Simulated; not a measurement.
# Structure of Mg₂NF

Mg₂NF in the tetragonal space group I4₁/amd, with a = 4.187 Å and c = 10.028 Å. This is the relaxed structure, by PBEsol.

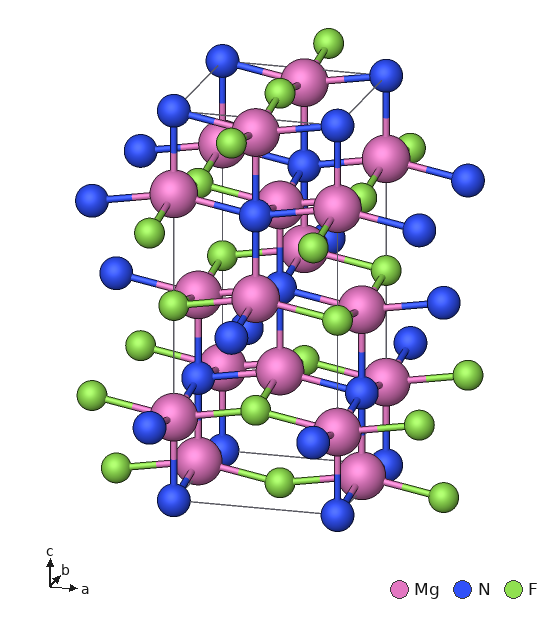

Atoms beyond the cell are drawn where they complete the neighbours of those inside.

Around each Mg lie three N and two F, at the corners of a square pyramid, 2.13–2.14 Å away. Each N is bound to six Mg. Each F is bound to four Mg. Taken together, the bonds run through the whole crystal in three dimensions.

With 4 formula units in a cell of 175.8 Å³ the density is 3.08 g/cm³. The structure is taken as given: this run doesn't tell whether it is the form that the compound takes at room conditions.

Cost of the run (cell relaxation, PBEsol, Mg2NF, 8 atoms, k-mesh 9×9×9, cutoff 420 eV): 50 s of wall time on 1 thread of Arm Neoverse V2, shared host.
